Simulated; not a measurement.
# Si3N4 (P6_3/m): Sr_Si, q = 0, part 2 of 2

Aim: the structure, spin and electronic states of Sr_Si in Si3N4 (P6_3/m) with charge 0. The model is a cell of 126 host atoms with 1 Si taken out and 1 Sr put in.

Plane-wave PAW DFT, PBEsol; relaxation and single points of a defect supercell.

So far: Set-up; Geometry, PBEsol.

### 2. Geometry, PBEsol (continued)

Level of this step: plane-wave PAW DFT, PBEsol; relaxation of all atoms of a defect supercell; PAW set soft_1.

Step by step:

```csv
step,energy less that of the first step (eV),largest force component (eV/Å)
1,0.0000,14.0194
2,-10.7718,7.6624
3,-15.5926,2.4463
4,-16.6351,0.5750
5,-16.6188,0.5943
6,-16.7383,0.1638
7,-16.7516,0.2708
8,-16.7636,0.1025
9,-16.7741,0.1561
10,-16.7917,0.1230
11,-16.7899,0.1674
12,-16.7979,0.1244
13,-16.7962,0.1743
14,-16.8045,0.0343
15,-16.8048,0.0315
16,-16.8050,0.0140
```

Relaxation steps 5, 11, 13 were tried and not accepted.

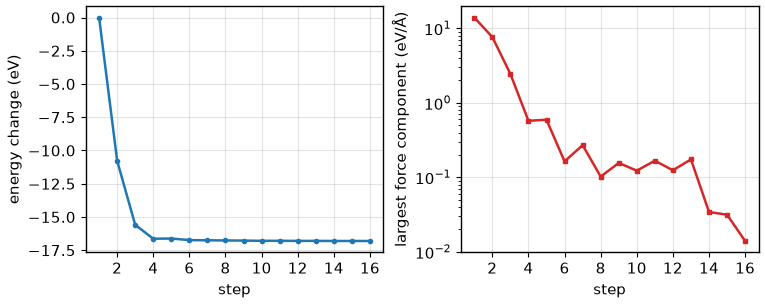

Energy and largest force along the relaxation.

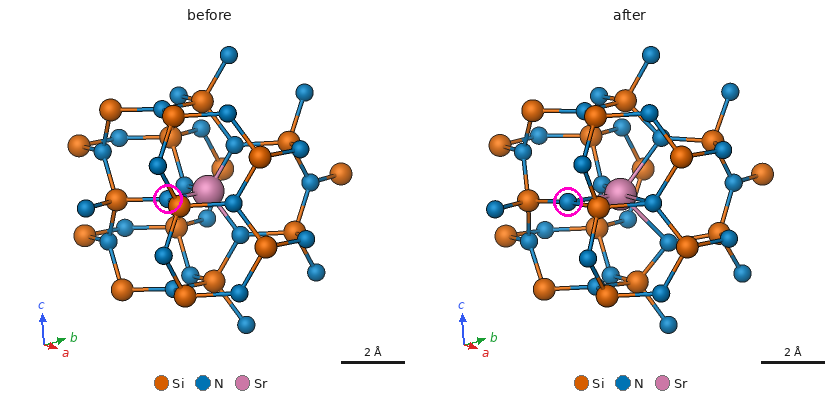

Before and after: the atoms that start within 5 Å of the centre. N62, which moves most, is ringed if it is among them.

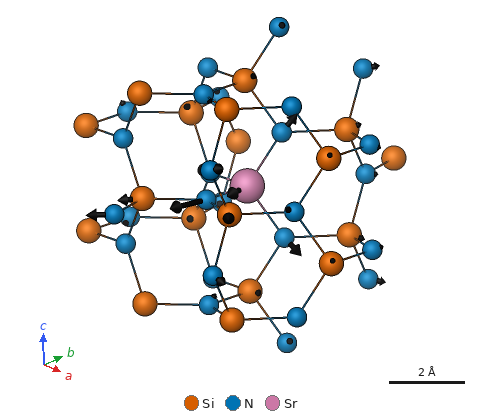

Displacements in the relaxation from the typed sites near the centre, exaggerated, the mean shift taken out; the longest in the cell stands for 0.89 Å.

The atoms that moved most (Å, from the sites as typed, ahead of the random displacement, the mean shift of all atoms taken out):

```csv
atom,dx,dy,dz,length
N62,0.698,-0.549,0.044,0.889
Sr44,0.341,-0.217,-0.030,0.405
N76,0.022,-0.376,-0.004,0.376
N71,-0.045,0.210,-0.257,0.335
N67,-0.279,-0.162,-0.002,0.322
N113,-0.027,0.196,0.229,0.302
Si52,0.095,-0.278,0.006,0.294
Si56,0.279,-0.004,0.010,0.279
```

The largest force component ends at 0.0140 eV/Å, within the tolerance of 0.02 eV/Å. The energy fell by 16.80 eV, counted from the randomly displaced start.

Neighbours of Sr44 at the end:

```csv
atom,distance (Å)
N71,2.215
N62,2.220
N113,2.228
N67,2.245
N83,2.805
Si56,2.920
Si2,2.954
Si52,2.974
Si86,2.995
```

### 3. Single point on the relaxed structure

The relaxed structure is kept and the sampling changed to a 2×2×2 shifted mesh. This run also reports how far each state near the gap is spread, and the spin density at the nuclei.

The sampling is now a 2×2×2 shifted mesh.

Contents of q0_M2.point/input.yaml:

```yaml
crystal:
  checkpoint: "../q0_M2.relax.run"
  host: checkpoint
basis:
  ecutwfc: 420
  xc_grid: 2
hamiltonian:
  xc: pbesol
  pseudopotentials: { kind: paw, paw: { folder: soft_1 }, xc_functional: pbe }
kpoints:
  mp_grid: { grid: [2, 2, 2], shift: [0.5, 0.5, 0.5] }
magnetization:
  spin_polarized: true
  initial_magnetization: 2
  spin_locking: { lock_magnetization: hard }
scf:
  occupations: { method: fermi_dirac, width: 0.01 }
  max_iter: 100
output:
  forces: true
  eigenvalues: true
  charged_corrections:
    epsilon: [4.29, 4.29, 4.37]
    static_epsilon: [8.29, 8.29, 8.25]
    defect_position: [0.352834, 0.473222, 0.583333]
  eigenstates: { localisation: true }
  populations: true
  efg: {}
  band_densities: [{ bands: [v1, v1] }, { bands: [c1, c1] }]
  write_density: true
  write_potential: true
  volumetric_format: npy
  elf: true
checkpoint:
  read: "../q0_M2.relax.run"
  write: "../q0_M2.point.run"
  compress: false
  write_wavefunctions: false
  write_every: 100000
```

The run is started by

```
$ dft run input.yaml --threads 4 --pin off --max-ram 15073MiB --backend cpu --events-out ev --progress --plain --runs-dir out
```

Numbers of over 12 decimals in the logs are rounded to 6 here.

The log of the run:

```text
[...]
crystal.checkpoint: the structure is that of <dir>, a `relax` run, at its step 16: its result, under pbesol at a charge of 0 e; 126 atoms read, 0 with a starting moment; crystal.structure_sha256 for this input is
Sr: output.efg is read without spin–orbit coupling, which moves field gradients at and beside such atoms by some per cent and up to a factor of two; PAW files take it under magnetization.noncollinear and magnetization.spin_orbit
[...]
Crystal: 126 atoms, lattice volume = 1318.628 Å³
Basis set: ecut = 420 eV, 25805 PW (Γ), exchange–correlation on 180×180×120 points (8 copies of the dense FFT grid, shifted against one another)
Bands: 418, of which v1, the nominal top of the filled ones, is band 291 counted from 1 (290 counted from 0)
Symmetry: 1 space group operations
[...]
k-points: 4 of 8 (time reversal used)
[...]
Stability of the state it starts from, as read at its close in the collinear treatment: not read negative (Ritz values of 1 − χ₀K, real part plus size of imaginary part, from 1.1 to 1.3, by its mixing steps under no symmetry); [...]
Starting moments: Σ|m| = 2 μB on 126 of 126 sites; this step starts from the density that it was given
[...]
iter 1 solved again at ethr=3.38e-6 eV; its pass at ethr=3.10e-3 eV (dr2=1.96e-2 eV) is discarded
[...]
SCF iter   9: F=-63826.803748 eV  HF=-63826.803748 eV  |F-HF|=9.23e-9  |Δ(HF+E_count)|=   1.10e-7  Δρ=8.41e-7 (↑6.85e-7 ↓8.41e-7)  dr2=3.11e-8  dr2_m=1.02e-9  M=2.000 μB ∫|m|=2.150 μB  ethr=1.72e-11  ⟨swp⟩=16.6  Hψ=21977  notcnv=0
SCF 1 converged in 9 iterations: F = -63826.803748 eV  dr2 = 3.11e-8
[...]
SCF converged after 9 iterations
[...]
Magnetization: 2.0000 μB (292.0000 up, 290.0000 down)
Absolute magnetization: 2.1516 μB (∫|ρ↑−ρ↓|, with the PAW one-centre terms)
[...]
Per-site moments (μB) at R_I (Å): [(0.000456386, 0.709005), (0.000259895, 0.680836), (4.694410783098367e-6, 0.707309), [... 123 left out ...]
Free energy (F): -63826.803748 eV
[...]
Internal energy: -63826.803313 eV  (E = F + TS)
E sigma→0 (E₀):  -63826.803530 eV
Entropy (-TS):   -0.000435 eV (-0.003 meV/atom)
Fermi energy:    8.181713 (↑ 10.378336, ↓ 8.177217) eV
[...]
--- Forces (eV/Å), atoms counted from 1 ---
  atom   1  Si     0.02925091    -0.01380063     0.00307550
  atom   2  Si    -0.00956287     0.00719522     0.01926622
  [... 41 atoms left out ...]
  atom  44  Sr    -0.02600889     0.00323539     0.01118340
  [... 4 atoms left out ...]
  atom  49  Si     0.04658491     0.01823126     0.07639288
  [... 12 atoms left out ...]
  atom  62  N      0.01529076     0.00160920    -0.02071044
  [... 4 atoms left out ...]
  atom  67  N     -0.01075810    -0.00888435     0.01099127
  [... 3 atoms left out ...]
  atom  71  N      0.01575986     0.02402787     0.00525715
  [... 11 atoms left out ...]
  atom  83  N      0.00794296     0.00047760    -0.00384687
  [... 2 atoms left out ...]
  atom  86  Si    -0.02280598     0.01554566    -0.04542861
  [... 4 atoms left out ...]
  atom  91  Si     0.04961806     0.04050397    -0.07470457
  [... 21 atoms left out ...]
  atom 113  N      0.00605792     0.03321125    -0.00385051
  [... 13 atoms left out ...]
  max |Σ_I F_I| component: 1.01e-4 eV/Å
--- PAW observables at the nuclei: V_zz in 10²¹ V/m², potentials from the cell's mean, atoms counted from 1 ---
  [... 2 lines on atoms farther from the defect left out ...]
  atom   2  Si V_zz =    +2.623546   η = 0.7129   by run symmetry: allowed
            electrostatic potential = -1360.543203 V   contact ρ = 12820.465936 e/Å³   contact ρ_s (e/Å³): all electrons -0.043925, valence -0.042703
  [... 82 lines on atoms farther from the defect left out ...]
  atom  44  Sr V_zz =    -3.614981   η = 0.1442   by run symmetry: allowed
[...]
atom  49  Si V_zz =    -2.400979   η = 0.5792   by run symmetry: allowed
[...]
atom  62  N  V_zz =    -6.159314   η = 0.5990   by run symmetry: allowed
[...]
atom  67  N  V_zz =    -4.226362   η = 0.0197   by run symmetry: allowed
[...]
atom  71  N  V_zz =    -3.607254   η = 0.4851   by run symmetry: allowed
[...]
atom  83  N  V_zz =    -4.421661   η = 0.1591   by run symmetry: allowed
[...]
atom  86  Si V_zz =    +2.595938   η = 0.8300   by run symmetry: allowed
[...]
atom  91  Si V_zz =    -2.429587   η = 0.5620   by run symmetry: allowed
[...]
atom 113  N  V_zz =    -3.840349   η = 0.4046   by run symmetry: allowed
[...]
--- Band table (eV; the first three rows and the last of 8) ---
[...]
[... further k-points left out ...]
--- Löwdin populations: 126 sites ---
  site symbol       q [e]    m [muB]
     0     Si      2.6416     0.0001
     1     Si      2.6949    -0.0024
  [... 41 atoms left out ...]
    43     Sr      8.1359     0.0286
  [... 4 atoms left out ...]
    48     Si      2.6589    -0.0068
  [... 12 atoms left out ...]
    61      N      5.9000     0.5003
  [... 4 atoms left out ...]
    66      N      5.9814     0.2685
  [... 3 atoms left out ...]
    70      N      6.0363     0.1575
  [... 11 atoms left out ...]
    82      N      5.9001     0.0232
  [... 2 atoms left out ...]
    85     Si      2.6920    -0.0020
  [... 4 atoms left out ...]
    90     Si      2.6578    -0.0068
  [... 21 atoms left out ...]
   112      N      6.0357     0.1516
  [... 13 atoms left out ...]
  spilling = 0.014381 (of n_electrons = 582.000000)
--- Band densities, each state counted as filled ---
  window                                       electrons  max residual (eV)  cut levels
  bands: [v1, v1]                    1.000000 + 1.000000             9.1e-5           0
  bands: [c1, c1]                    1.000000 + 1.000000             1.5e-4           0
```

Elapsed: 11 min, on 4 threads of Arm Neoverse V1, shared host; peak memory 10 GiB.

Reading the cycles: dr2 is the Hartree energy of the density residual (eV), the measure of convergence; HF is the Harris–Foulkes estimate of the energy, which meets the free energy F at convergence.

Under PBEsol at a 2×2×2 shifted mesh the largest force component on this structure is 0.09 eV/Å.

From eigenstates.tsv, first k-point; energies on the run's zero. The participation number counts the atoms that a state is spread over, of 126; bands count from 0.

```csv
spin,band,energy (eV),occupation,participation,largest share on,share
down,284,7.803,1.00,26.6,N113,0.15
down,285,7.822,1.00,34.7,N71,0.09
down,286,7.870,1.00,21.4,N71,0.12
down,287,7.960,1.00,26.6,N62,0.12
down,288,8.013,1.00,35.2,N113,0.08
down,289,8.122,1.00,13.2,N71,0.17
down,290,8.228,0.01,11.4,N67,0.24
down,291,8.695,0.00,5.0,N62,0.39
down,292,12.650,0.00,72.7,Si56,0.05
down,293,12.704,0.00,62.4,Si56,0.06
down,294,12.844,0.00,92.3,Si56,0.03
up,286,7.773,1.00,37.6,N103,0.05
up,287,7.844,1.00,35.6,N62,0.11
up,288,7.920,1.00,25.4,N67,0.10
up,289,7.965,1.00,39.0,N113,0.07
up,290,8.029,1.00,15.5,N71,0.16
up,291,8.114,1.00,21.4,N62,0.11
up,292,12.626,0.00,53.5,Si56,0.08
up,293,12.685,0.00,74.2,Si56,0.05
up,294,12.836,0.00,93.3,Si56,0.03
up,295,12.882,0.00,88.3,Si100,0.03
up,296,12.931,0.00,42.7,Si4,0.06
```

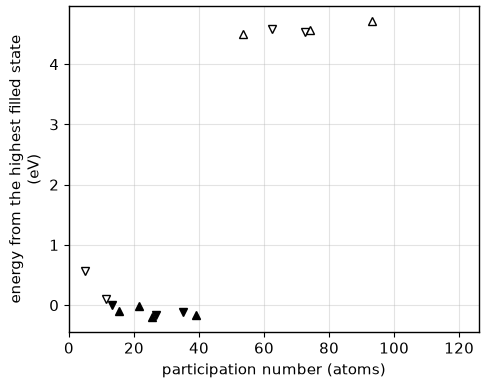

States next to the filling edge at the first k-point: energy against spread. Filled marks are occupied, open marks empty; triangles up and down are the spins.

Under PBEsol at the first k-point of a 2×2×2 shifted mesh, the highest filled state is spin down, spread over 13 of 126 atoms, and the lowest empty one, 0.11 eV above it, is spin down, spread over 11 of 126 atoms.

Löwdin populations of the atoms near the centre, and their excess over far atoms of the same element, which can also hold differences between inequivalent host sites (the log counts sites from 0):

```csv
atom,distance from the centre (Å),electrons,excess
Sr44,0.41,8.136,-
N113,2.04,6.036,0.132
N67,2.06,5.981,0.077
N71,2.08,6.036,0.132
N62,2.62,5.900,-0.004
Si86,2.92,2.692,0.051
Si2,2.95,2.695,0.054
N83,3.00,5.900,-0.004
```

The largest moments in the atoms' spheres: N62 0.32, N76 0.17, N67 0.16, N71 0.09, N113 0.09, N22 0.04 μB.

Contact couplings A = (2/3) μ0 ge μB gN μN ρs / (2S h), for each element's most abundant magnetic isotope:

```csv
atom,isotope,distance from the centre (Å),contact spin density (e/Å³),A (MHz)
Si52,29Si,3.29,-0.166,10.9
N62,14N,2.62,0.371,8.9
Si56,29Si,3.28,-0.107,7.0
Si49,29Si,3.16,-0.0834,5.5
Si91,29Si,3.16,-0.0818,5.4
Si46,29Si,5.61,-0.0527,3.5
Si47,29Si,3.18,-0.0505,3.3
N76,14N,4.74,0.137,3.3
Si88,29Si,5.60,-0.0492,3.2
Si89,29Si,3.17,-0.0477,3.1
```

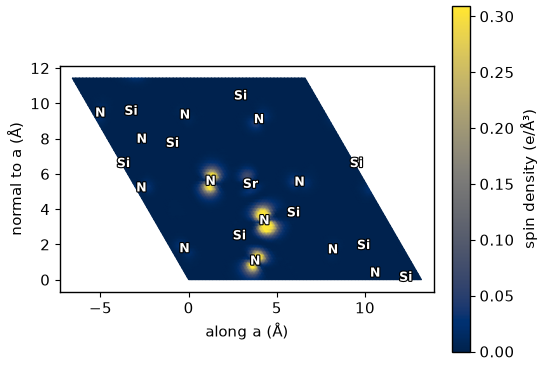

Spin density in the ab plane at fractional z = 0.583, through the centre, with atoms of Si and Sr and N within 0.45 Å of it.

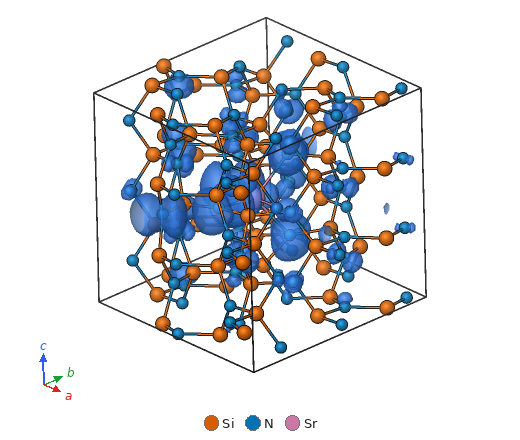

Surface of spin density = 0.0089 e/Å³, which holds about 70 % of the integral of its size.

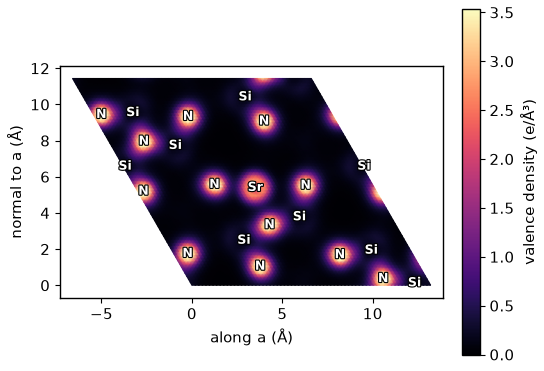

Valence density in the ab plane at fractional z = 0.583, through the centre, with atoms of Si and Sr and N within 0.45 Å of it. It is the smooth field of the valence electrons, not physical close to the nuclei.

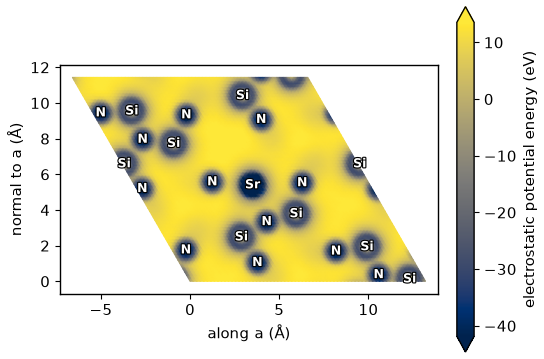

Electrostatic potential energy in the ab plane at fractional z = 0.583, through the centre, with atoms of Si and Sr and N within 0.45 Å of it. With pseudopotentials it is smooth inside the atoms' cores, unlike the true potential.

### 4. Outcome

```
charge                                                                 : 0
total moment                                                           : 2.00 μB, locked in the input
energy gained in the first finished relaxation of this state as set up : 16.80 eV, from the randomly displaced start
largest displacement from the ideal sites                              : 0.89 Å
neighbours of Sr44                                                     : N 2.22, N 2.22, N 2.23, N 2.25, N 2.81, Si 2.92, Si 2.95, Si 2.97 Å
move of Sr44 off its site                                              : 0.41 Å
highest filled state at the first k-point                              : spin down, spread over 13 of 126 atoms
lowest empty state at the first k-point                                : 0.11 eV above it, spin down, spread over 11 of 126 atoms
largest moment in an atom's sphere                                     : 0.32 μB on N62
largest contact hyperfine coupling                                     : 10.9 MHz (29Si, Si52)
```

In words: At charge 0 the cell relaxes by 16.80 eV from its start (a figure that depends in part on that start) in its first finished relaxation; after the last one (PBEsol) atoms stand up to 0.89 Å from the ideal sites; at the first k-point the highest filled state is spread over 13 of 126 atoms and the lowest empty one lies 0.11 eV above it. place-levels (PBEsol) holds charge 0 at 2 μB (lowest) and 0 μB (0.05 eV over the lowest), and puts (+1/0) at -0.03 eV (with band filling) and (0/−1) at 0.21 eV above the valence top, with a gap of 4.19 eV. The energy fell by 16.805 eV from the randomly displaced start; against the sites as typed, N62 ends farthest off, by 0.89 Å, once the mean shift is taken out. Keep in mind: the images are only 8.7 Å apart; PBEsol makes the gap too small and tends to spread out bound carriers.

[Logs are printed without paths, hosts, clocks, repeated set-up lines and the standing remarks that a program may print on its own settings, such as how far it seeks lower states.]

[Hosts, paths, dates, database ids (printed as entryN), source tags and the programs' standing remarks are cut or masked in the printed files.]

[A defect's name tells the site on which it was built; relaxed atoms can leave that site.]

[For some hosts the program warned that the k-mesh of the response run may be too coarse for force constants and the static dielectric constant; such warnings are not shown here.]
